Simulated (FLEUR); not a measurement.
# Magnetic order in a calculation of MnPt₃

MnPt₃, cubic, space group Pm3̄m (No. 221). Collinear spins, PBE in FLEUR. Red arrows stand for moments up, blue ones for moments down; the arrows' direction in space is only a way to draw them. Other atoms are drawn small. Thin lines mark a cell that repeats in the calculation.

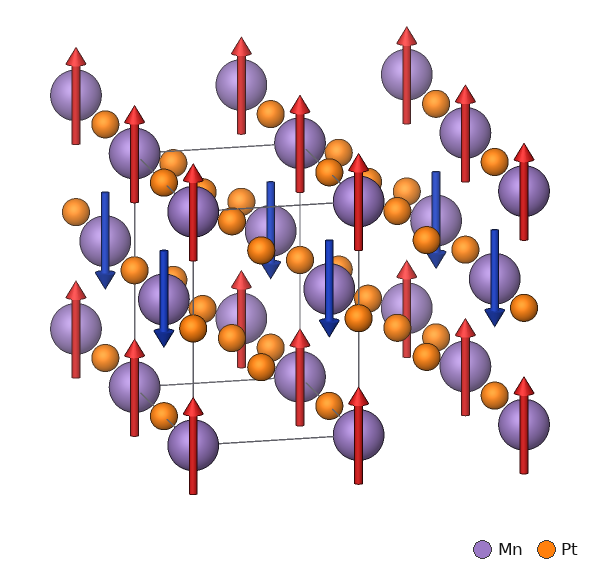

The Mn atoms carry 3.80 μB each, as FLEUR attributes them to the atoms. Counted once each, as many moments point up as down, so the order is antiferromagnetic; the picture shows some atoms more than once. Seen from any one Mn atom, of the 6 Mn at 3.90 Å, 2 are parallel and 4 antiparallel; of the 12 Mn at 5.52 Å, 4 are parallel and 8 antiparallel; all eight Mn at 6.75 Å are parallel. Whether this order is the lowest in energy takes runs of other orders to tell.

Run time: 6.7 min on 4 MPI ranks of Intel Xeon Platinum 8259CL at 2.50GHz (Skylake/Cascade Lake), shared host (FLEUR, SCF, PBE, LAPW, spin-polarised, MnPt3, 8 atoms, k-mesh 8×4×8).
